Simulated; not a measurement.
Geometry relaxation, with input and output: Lu3Al (part 1 of 2)

System: Lu3Al (P6₃/mmc, 8 atoms in the cell).
Method: DFT, PBEsol, plane waves, PAW, no spin polarisation.

The structure derives from a Materials Project entry. Figures and captions count atoms from 1; the log counts them from 0 in places.

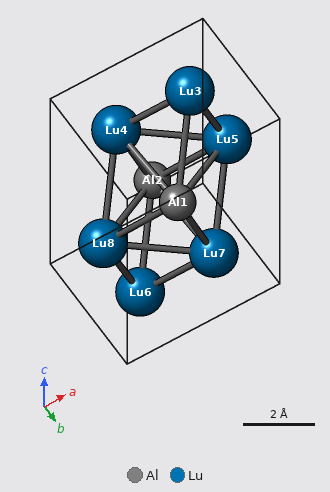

Fig. 1: The structure as given in the input (ball-and-stick view of the cell of the calculation, seen at an oblique angle; atoms are numbered from 1 in the order of the input). An atom can appear more than once, as a periodic image. Near neighbours in the periodic cell (some may lie outside the picture): Al has 12 Lu at 3.21 to 3.32 Å; Lu has 4 Al at 3.21 to 3.32 Å and 8 Lu at 3.20 to 3.43 Å.

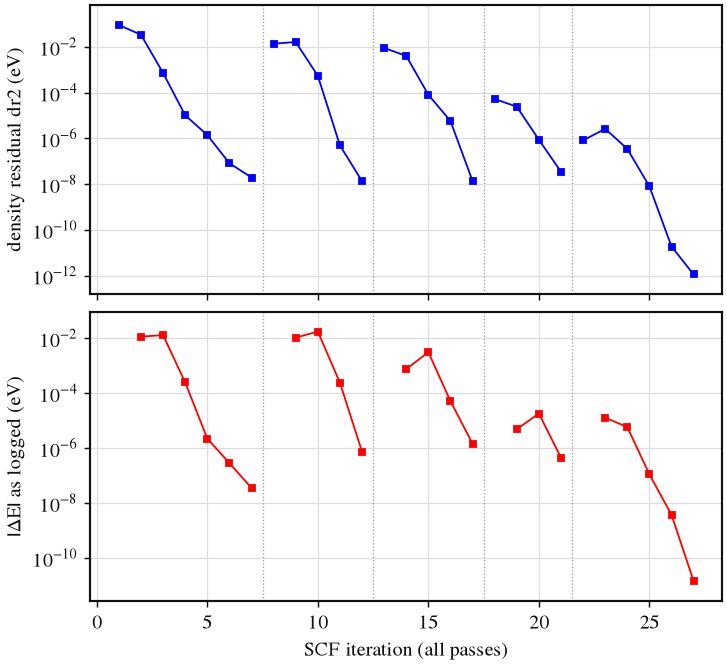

Fig. 2: Convergence of the self-consistent field: density residual dr2 and size of the energy change against the SCF iteration. The dotted lines part the SCF passes of the relaxation: geometry steps, rejected trials and re-solves on a re-selected basis. The 5 passes take 4 to 7 iterations each, 27 in all.

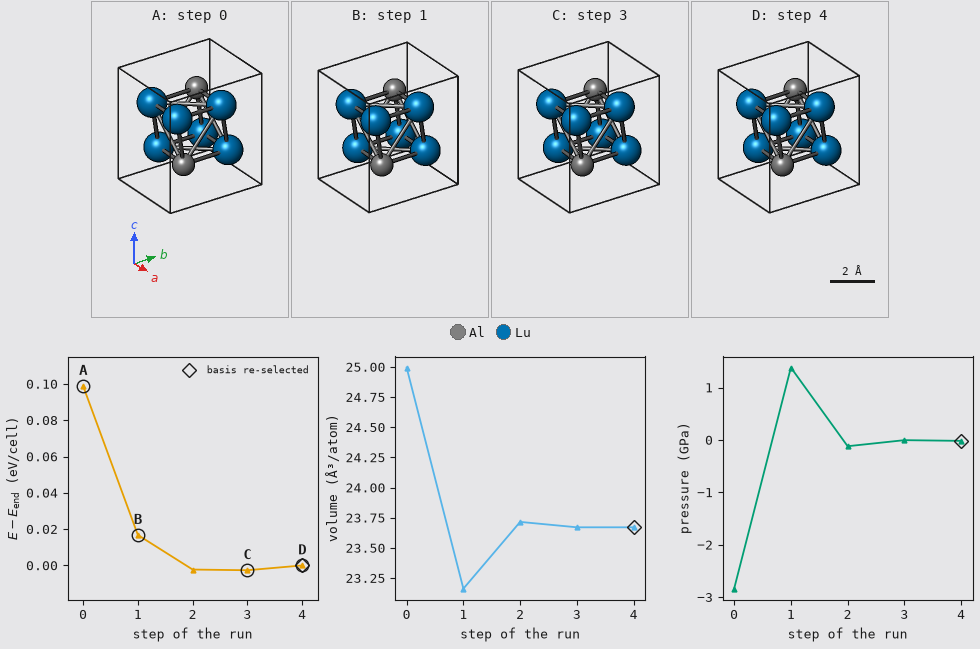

Fig. 3: Frames of the relaxation (ball-and-stick view of the cell of the calculation, seen slightly off an axis) above the curves, on which the letters mark them (the first geometry is step 0 here and step 1 in the log).

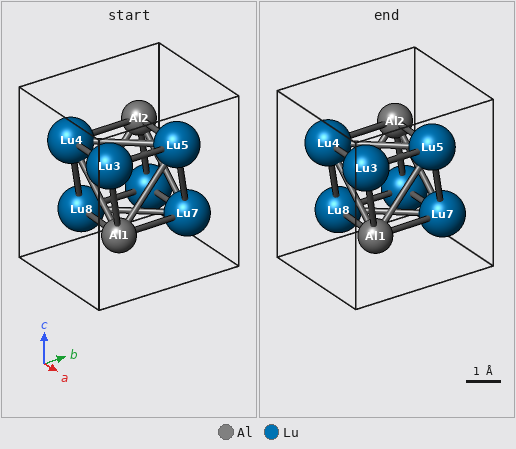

Fig. 4: Before (left) and after (right) the relaxation, at one scale (ball-and-stick view of the cell of the calculation, seen slightly off an axis). The largest moves relative to the cell, 0.005 Å, are those of Lu3, Lu4, Lu5, Lu6, Lu7 and Lu8. Al stays in place. The volume changes by −5.3 %, with a = b 6.631 → 6.522 Å (−1.6 %), c 5.251 → 5.140 Å (−2.1 %). Distances before and after: Al1–Lu3 3.211 → 3.145 Å, Lu3–Lu4 3.202 → 3.140 Å, Lu3–Lu7 3.288 → 3.228 Å, Al1–Lu6 3.316 → 3.262 Å. The space group stays P6_3/mmc (No. 194). Over 3 geometry steps the energy falls by 0.102 eV per cell of the calculation. Largest force component: 0.011 eV/Å at the start, 0.0014 eV/Å at the end. The pressure goes from −2.84 to −0.02 GPa. A last SCF at the same geometry on a re-selected plane-wave basis shifts the energy by +2.6 meV per cell of the calculation. (Atoms are counted from 1 in the order of the input.)

These pictures come from the run below.

The input
```yaml
crystal:
  lattice:
    - [6.63108044, 0.0, 0.0]
    - [-3.31554022, 5.74268411, 0.0]
    - [0.0, 0.0, 5.25106264]
  atoms:
    - { symbol: Al, position: [0.6666666667, 0.3333333333, 0.25] }
    - { symbol: Al, position: [0.3333333333, 0.6666666667, 0.75] }
    - { symbol: Lu, position: [0.82761382, 0.17238618, 0.75] }
    - { symbol: Lu, position: [0.34477236, 0.17238618, 0.75] }
    - { symbol: Lu, position: [0.82761382, 0.65522764, 0.75] }
    - { symbol: Lu, position: [0.17238618, 0.82761382, 0.25] }
    - { symbol: Lu, position: [0.65522764, 0.82761382, 0.25] }
    - { symbol: Lu, position: [0.17238618, 0.34477236, 0.25] }
basis:
  ecutwfc: 420
kpoints:
  mp_grid: { grid: [6, 6, 6] }
hamiltonian:
  xc: pbesol
scf:
  occupations: { method: gaussian, width: 0.005 }
  algorithm: direct_min
output:
  forces: true
  eigenvalues: true
  stress: true
relax:
  adjacent_minimum: "off"
  f_tol: 0.005
  max_steps: 80
  cell: { stress_tol: 0.05 }
```

Launched with:
```bash
dft run input.yaml --threads 8 --pin off --max-ram 14336MiB --backend cpu --events-out ev --progress --plain --runs-dir out
```

Output
```
Engine: dft, x86_64-unknown-linux-gnu
Pseudopotentials: kind: paw
Pseudopotential: Al, paw, valence charge 3, recommended cutoff 420 eV (normal), Al.paw
Pseudopotential: Lu, paw, valence charge 25, recommended cutoff 420 eV (normal), Lu.paw
Functional definition: PBEsol
  exchange = pbesol_x
  correlation = pbesol_c
Crystal: 8 atoms, lattice volume = 199.962 Å³
Basis set: ecut = 420 eV, 3869 PW (Γ), exchange–correlation on 90×90×72 points (8 copies of the dense FFT grid, shifted against one another)
Bands: 94, of which v1, the nominal top of the filled ones, is band 78 counted from 1 (77 counted from 0)
Symmetry: 24 space group operations
Space group: P63/mmc (ITA 194), of the structure as read, at distance tolerance 5.8e-5 Å
k-points: 28 of 216
Non-local potential: Al, projectors of the file, l = 0: 2, l = 1: 2, l = 2: 1
Non-local potential: Lu, projectors of the file, l = 0: 3, l = 1: 2, l = 2: 2, l = 3: 3
PAW form: soft (Blöchl's): semilocal exchange-correlation on the pseudo side does not see the compensation charge
PAW frozen core: Al, regenerated for the run's functional, and the local potential with it (the file was generated under x = pbe(κ = 0.804, μ = 0.2195149727645171), c = pbe(β = 0.06672455060314922))
PAW frozen core: Lu, regenerated for the run's functional, and the local potential with it (the file was generated under x = pbe(κ = 0.804, μ = 0.2195149727645171), c = pbe(β = 0.06672455060314922))
PAW one-centre angular grid: Al, 110 points (default); XC on 64 Gauss nodes
PAW one-centre angular grid: Lu, 590 points (default); XC on 64 Gauss nodes
Initial density: superposition of atomic densities (neutral atoms: chi_scale 0, normalization atom), corrected by the library's trained network
Initial wavefunctions: pseudopotential atomic-orbital guess
Functional: x = pbesol(κ = 0.804, μ = 0.12345679012345678), c = pbesol(β = 0.046)
SCF iter   1: F=—  HF=-88719.620681 eV  |F-HF|=—  |Δ(HF+E_count)|=         —  Δρ=4.60e-3  dr2=9.09e-2  ethr=1.77e-3  ⟨swp⟩=6.1  Hψ=11164  notcnv=0
preconditioner: auto → Resta (q_TF=auto, 2.618 Å⁻¹)  ε∞=7.9  [insulator: Δε(μ)=0.018 eV  Ē_g=11.959 eV  σ=0.005 eV  W_gap=0.66  n_scr=58 (ndim 8)  ℏωp=31.5 eV  f_vac=0.000  D(μ)=15.15/eV (n_scr^D=150)  ε∞_Penn≈7.9]
SCF iter   2: F=—  HF=-88719.609191 eV  |F-HF|=—  |Δ(HF+E_count)|=   1.15e-2  Δρ=3.01e-3  dr2=3.40e-2  ethr=5.83e-5  ⟨swp⟩=6.1  Hψ=7990  notcnv=0  defer=9
preconditioner: auto → Kerker (q_TF=auto, 2.618 Å⁻¹)  [metal: Δε(μ)=0.004 eV  Ē_g=12.052 eV  σ=0.005 eV  W_gap=0.46  n_scr=58 (ndim 8)  ℏωp=31.5 eV  f_vac=0.000  D(μ)=19.27/eV (n_scr^D=264)]
iter 3 solved again at ethr=3.43e-7 eV; its pass at ethr=2.18e-5 eV (dr2=5.35e-4 eV) is discarded
SCF iter   3: F=—  HF=-88719.596127 eV  |F-HF|=—  |Δ(HF+E_count)|=   1.31e-2  Δρ=3.58e-4  dr2=7.28e-4  ethr=3.43e-7  ⟨swp⟩=6.4  Hψ=15036  notcnv=0  defer=18
eigensolver tolerance schedule calibrated: the retry pair's looser diagonalisation under-reported the residual by θ = 0.27 (0.15/decade); ethr = c·dr2/N_el runs at the constant in force after the calibration composes with the one it found (an armed cap, an earlier calibration), c = 4.6e-2
SCF iter   4: F=—  HF=-88719.595880 eV  |F-HF|=—  |Δ(HF+E_count)|=   2.47e-4  Δρ=3.65e-5  dr2=1.03e-5  ethr=2.15e-7  ⟨swp⟩=5.2  Hψ=6000  notcnv=0  defer=7
SCF iter   5: F=—  HF=-88719.595883 eV  |F-HF|=—  |Δ(HF+E_count)|=   2.25e-6  Δρ=1.80e-5  dr2=1.41e-6  ethr=3.04e-9  ⟨swp⟩=5.1  Hψ=9466  notcnv=0  defer=3
SCF iter   6: F=—  HF=-88719.595882 eV  |F-HF|=—  |Δ(HF+E_count)|=   2.87e-7  Δρ=6.95e-6  dr2=8.24e-8  ethr=4.18e-10  ⟨swp⟩=3.9  Hψ=6491  notcnv=0  defer=2
SCF iter   7: F=-88719.595882 eV  HF=-88719.595882 eV  |F-HF|=2.06e-8  |Δ(HF+E_count)|=   3.55e-8  Δρ=1.40e-6  dr2=1.96e-8  ethr=2.44e-11  ⟨swp⟩=4.1  Hψ=7605  notcnv=0  defer=1
the search or the solves at the SCF's close seem to have found levels that the self-consistency loop had missed (the run counts 1). By its estimate they hold under 1e-12 electrons; where the run keeps them, the occupations were computed again with them
SCF 1 converged in 7 iterations: F = -88719.595882 eV  dr2 = 1.96e-8
  Residual-converged pass: ⟨swp⟩=3.6  Hψ=6319  notcnv=0  max |occ|·‖R‖ = 6.7e-6 eV (tolerance 6.7e-6 eV)  dr2=1.99e-8  dr2_onsite=4.58e-9  max |Δocc| = 2.4e-10
  greatest PAW one-centre occupation: 0.998 electrons in one spin orbital (limit 2), on the Lu atom at site 7 (counted from 0), in its partial waves of l = 0
relax step   1: F+E_penalty+E_count = -88719.59588217 eV  Δ(F+E_penalty+E_count) = +0.000e0 eV  max|allowed force component| = 1.109e-2 eV/Å  Δτ_max = 0.0000 Å  P = -2.837 GPa  Ω = 199.962 Å³  (7 SCF iters, dr2 threshold 1.00e-7 eV, accepted)
Crystal: 8 atoms, lattice volume = 185.301 Å³
Basis set: ecut = 420 eV, 3653 PW (Γ), exchange–correlation on 90×90×72 points (8 copies of the dense FFT grid, shifted against one another)
Initial density: handed on by an earlier stage of this run
Initial wavefunctions: those handed on with the density
iter 1 solved again at ethr=8.78e-5 eV; its pass at ethr=1.00e-1 eV (dr2=1.37e-1 eV) is discarded
SCF iter   1: F=—  HF=-88719.685220 eV  |F-HF|=—  |Δ(HF+E_count)|=         —  Δρ=3.63e-3  dr2=1.39e-2  ethr=8.78e-5  ⟨swp⟩=5.8  Hψ=16744  notcnv=0
preconditioner: auto → Resta (q_TF=auto, 2.651 Å⁻¹)  ε∞=8.5  [insulator: Δε(μ)=0.032 eV  Ē_g=11.931 eV  σ=0.005 eV  W_gap=0.50  n_scr=58 (ndim 8)  ℏωp=32.7 eV  f_vac=0.000  D(μ)=2.09/eV (n_scr^D=8)  ε∞_Penn≈8.5]
SCF iter   2: F=—  HF=-88719.695855 eV  |F-HF|=—  |Δ(HF+E_count)|=   1.06e-2  Δρ=3.61e-3  dr2=1.64e-2  ethr=8.92e-6  ⟨swp⟩=5.4  Hψ=9532  notcnv=0  defer=11
iter 3 solved again at ethr=2.83e-7 eV; its pass at ethr=8.92e-6 eV (dr2=4.42e-4 eV) is discarded
SCF iter   3: F=—  HF=-88719.678225 eV  |F-HF|=—  |Δ(HF+E_count)|=   1.76e-2  Δρ=3.30e-4  dr2=5.46e-4  ethr=2.83e-7  ⟨swp⟩=6.2  Hψ=12249  notcnv=0  defer=18
eigensolver tolerance schedule calibrated: the retry pair's looser diagonalisation under-reported the residual by θ = 0.19 (0.13/decade); ethr = c·dr2/N_el runs at the constant in force after the calibration composes with the one it found (an armed cap, an earlier calibration), c = 6.2e-2
SCF iter   4: F=—  HF=-88719.677984 eV  |F-HF|=—  |Δ(HF+E_count)|=   2.41e-4  Δρ=1.58e-5  dr2=4.94e-7  ethr=2.17e-7  ⟨swp⟩=6.2  Hψ=6334  notcnv=0  defer=13
SCF iter   5: F=-88719.677985 eV  HF=-88719.677985 eV  |F-HF|=1.33e-8  |Δ(HF+E_count)|=   7.47e-7  Δρ=3.12e-6  dr2=1.36e-8  ethr=1.97e-10  ⟨swp⟩=6.2  Hψ=10089  notcnv=0  defer=2
the search or the solves at the SCF's close seem to have found levels that the self-consistency loop had missed (the run counts 2). By its estimate they hold under 1e-12 electrons; where the run keeps them, the occupations were computed again with them
SCF 2 converged in 5 iterations: F = -88719.677985 eV  dr2 = 1.36e-8
  Residual-converged pass: ⟨swp⟩=2.5  Hψ=4256  notcnv=0  max |occ|·‖R‖ = 1.8e-5 eV (tolerance 1.9e-5 eV)  dr2=1.34e-8  dr2_onsite=4.82e-9  max |Δocc| = 4.3e-11
  greatest PAW one-centre occupation: 0.998 electrons in one spin orbital (limit 2), on the Lu atom at site 6 (counted from 0), in its partial waves of l = 0
relax step   2: F+E_penalty+E_count = -88719.67798507 eV  Δ(F+E_penalty+E_count) = -8.210e-2 eV  max|allowed force component| = 1.042e-1 eV/Å  Δτ_max = 0.0041 Å  P = +1.382 GPa  Ω = 185.301 Å³  energy of the carried Pulay correction = +4.302e-3 eV  (5 SCF iters, dr2 threshold 8.00e-7 eV, accepted)
Crystal: 8 atoms, lattice volume = 189.728 Å³
Basis set: ecut = 420 eV, 3689 PW (Γ), exchange–correlation on 90×90×72 points (8 copies of the dense FFT grid, shifted against one another)
iter 1 solved again at ethr=1.57e-5 eV; its pass at ethr=1.00e-1 eV (dr2=2.44e-2 eV) is discarded
SCF iter   1: F=—  HF=-88719.699442 eV  |F-HF|=—  |Δ(HF+E_count)|=         —  Δρ=1.46e-3  dr2=9.07e-3  ethr=1.57e-5  ⟨swp⟩=6.5  Hψ=16783  notcnv=0
preconditioner: auto → Resta (q_TF=auto, 2.641 Å⁻¹)  ε∞=8.2  [insulator: Δε(μ)=0.021 eV  Ē_g=12.026 eV  σ=0.005 eV  W_gap=0.92  n_scr=58 (ndim 8)  ℏωp=32.3 eV  f_vac=0.000  D(μ)=4.83/eV (n_scr^D=26)  ε∞_Penn≈8.2]
SCF iter   2: F=—  HF=-88719.700198 eV  |F-HF|=—  |Δ(HF+E_count)|=   7.56e-4  Δρ=1.56e-3  dr2=4.03e-3  ethr=5.81e-6  ⟨swp⟩=4.9  Hψ=9299  notcnv=0  defer=8
iter 3 solved again at ethr=5.46e-8 eV; its pass at ethr=2.58e-6 eV (dr2=8.52e-5 eV) is discarded
SCF iter   3: F=—  HF=-88719.697073 eV  |F-HF|=—  |Δ(HF+E_count)|=   3.13e-3  Δρ=1.88e-4  dr2=8.11e-5  ethr=5.46e-8  ⟨swp⟩=5.1  Hψ=12302  notcnv=0  defer=9
SCF iter   4: F=—  HF=-88719.697021 eV  |F-HF|=—  |Δ(HF+E_count)|=   5.16e-5  Δρ=3.35e-5  dr2=5.78e-6  ethr=5.20e-8  ⟨swp⟩=3.9  Hψ=5544  notcnv=0
SCF iter   5: F=-88719.697020 eV  HF=-88719.697020 eV  |F-HF|=1.63e-8  |Δ(HF+E_count)|=   1.46e-6  Δρ=4.44e-6  dr2=1.37e-8  ethr=3.71e-9  ⟨swp⟩=3.9  Hψ=4978  notcnv=0
the search or the solves at the SCF's close seem to have found levels that the self-consistency loop had missed (the run counts 2). By its estimate they hold under 1e-12 electrons; where the run keeps them, the occupations were computed again with them
SCF 3 converged in 5 iterations: F = -88719.697020 eV  dr2 = 1.37e-8
  Residual-converged pass: ⟨swp⟩=4.4  Hψ=9193  notcnv=0  max |occ|·‖R‖ = 1.7e-5 eV (tolerance 1.9e-5 eV)  dr2=7.21e-8  dr2_onsite=3.15e-8  max |Δocc| = 5.0e-8
relax step   3: F+E_penalty+E_count = -88719.69702000 eV  Δ(F+E_penalty+E_count) = -1.903e-2 eV  max|allowed force component| = 1.052e-2 eV/Å  Δτ_max = 0.0099 Å  P = -0.119 GPa  Ω = 189.728 Å³  energy of the carried Pulay correction = +2.969e-3 eV  (5 SCF iters, dr2 threshold 8.00e-7 eV, accepted)
Crystal: 8 atoms, lattice volume = 189.370 Å³
Basis set: ecut = 420 eV, 3677 PW (Γ), exchange–correlation on 90×90×72 points (8 copies of the dense FFT grid, shifted against one another)
iter 1 solved again at ethr=7.12e-7 eV; its pass at ethr=1.00e-1 eV (dr2=1.11e-3 eV) is discarded
SCF iter   1: F=—  HF=-88719.697416 eV  |F-HF|=—  |Δ(HF+E_count)|=         —  Δρ=1.31e-4  dr2=5.31e-5  ethr=7.12e-7  ⟨swp⟩=7.1  Hψ=15963  notcnv=0
preconditioner: auto → Resta (q_TF=auto, 2.642 Å⁻¹)  ε∞=8.3  [insulator: Δε(μ)=0.027 eV  Ē_g=11.997 eV  σ=0.005 eV  W_gap=0.92  n_scr=58 (ndim 8)  ℏωp=32.4 eV  f_vac=0.000  D(μ)=4.97/eV (n_scr^D=26)  ε∞_Penn≈8.3]
SCF iter   2: F=—  HF=-88719.697421 eV  |F-HF|=—  |Δ(HF+E_count)|=   4.93e-6  Δρ=1.23e-4  dr2=2.45e-5  ethr=3.40e-8  ⟨swp⟩=4.5  Hψ=8715  notcnv=0  defer=1
iter 3 solved again at ethr=6.40e-10 eV; its pass at ethr=1.57e-8 eV (dr2=9.98e-7 eV) is discarded
SCF iter   3: F=—  HF=-88719.697402 eV  |F-HF|=—  |Δ(HF+E_count)|=   1.83e-5  Δρ=1.50e-5  dr2=8.77e-7  ethr=6.40e-10  ⟨swp⟩=4.6  Hψ=11376  notcnv=0
eigensolver tolerance schedule: the retry pair's looser diagonalisation over-reported the residual by 0.14 of it (diagonalisation noise at 0.14 of the residual, at the tolerance the schedule requests for it); recorded, not acted on — ethr = c·dr2/N_el stays at c = 1.0e-1
SCF iter   4: F=-88719.697402 eV  HF=-88719.697402 eV  |F-HF|=2.70e-8  |Δ(HF+E_count)|=   4.52e-7  Δρ=3.63e-6  dr2=3.50e-8  ethr=5.62e-10  ⟨swp⟩=3.0  Hψ=4941  notcnv=0
SCF 4 converged in 4 iterations: F = -88719.697402 eV  dr2 = 3.50e-8
  Residual-converged pass: ⟨swp⟩=4.0  Hψ=8968  notcnv=0  max |occ|·‖R‖ = 8.3e-6 eV (tolerance 8.4e-6 eV)  dr2=5.99e-8  dr2_onsite=1.18e-8  max |Δocc| = 5.3e-9
```

Cost: the run behind this (8 atoms in its input) took 43 s on 8 threads of Intel Xeon 6975P-C (Granite Rapids), with a peak memory of 2.2 GiB. The host was shared with other jobs. The program was a development build.
